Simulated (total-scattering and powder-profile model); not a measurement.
# FeAs on a powder diffractometer, simulated

Westerveldite (FeAs) in the orthorhombic space group Pnma, a = 5.439 Å, b = 3.373 Å and c = 6.028 Å. The scan is simulated, not measured: kinematic lines for Cu Kα₁ and Kα₂ radiation, an instrument's peak width, crystallites of 100 nm and a microstrain of 0.02 %, a background and counting noise; each point is the mean of three steps.

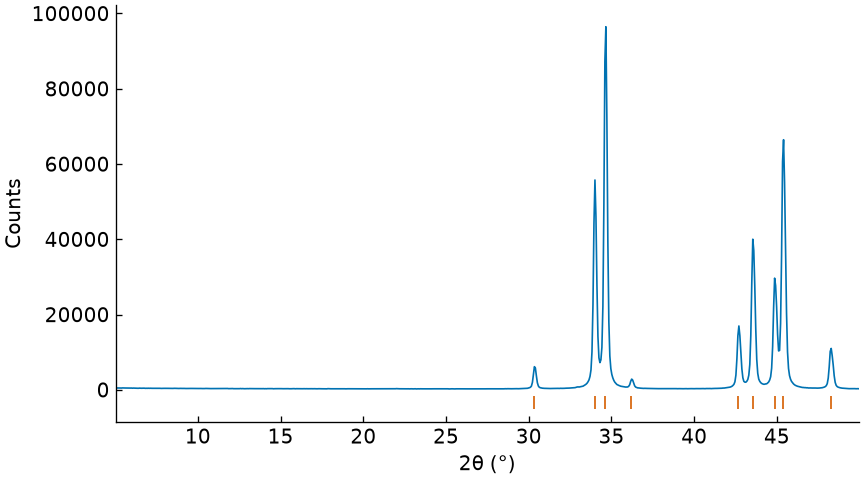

The ticks mark the lines that reach 0.4 % of the strongest; all eight that reach 3 % of the strongest form maxima of their own. The highest peak, at 34.64°, is (111) with d = 2.589 Å. Kα₂ sets a second peak of half the height beside each line, 0.13° higher for (103) at 48.2°, where a line is 0.19° wide, so that the two merge.
